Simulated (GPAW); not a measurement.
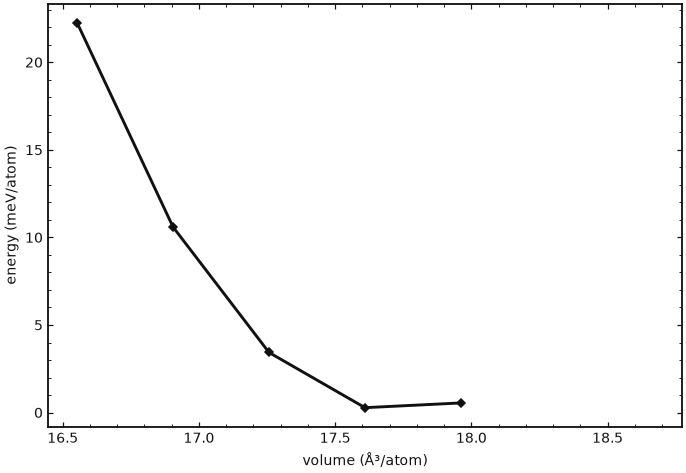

The plot gives the computed energy against volume for MgS, space group Fm-3m (No. 225).

Cell as given: a = 3.679 Å, b = 3.679 Å, c = 3.679 Å, α = 60.00°, β = 60.00°, γ = 60.00°; 2 atoms.

How it was computed, with GPAW 26.7.0: PAW DFT in plane waves, on a grid or in atomic orbitals, no spin polarisation; energies at scaled volumes of the given cell, shape and fractions fixed, counted from the fit's minimum, third-order Birch-Murnaghan fit. Level: PBE.

| setting | value |
| --- | --- |
| k mesh | 7×7×7 |
| occupations | Fermi–Dirac |
| smearing width | 0.05 eV |
| potentials | GPAW PAW data sets (gpaw data 1.2.1) |
| program settings | basis fd |

The points at volume 18.31 Å³/atom and 18.67 Å³/atom are left out of the plot. What values does the calculation give there?

```csv
volume (Å³/atom),energy (meV/atom)
18.31,3.72
18.67,9.46
```

Limits of the calculation: grid eggbox errors.

Run time: the PBE equation of state behind this (2 atoms in its input) took 5.4 min of wall time on one thread of Intel Xeon Platinum 8259CL (Skylake/Cascade Lake). The host was shared, so the time is rough.
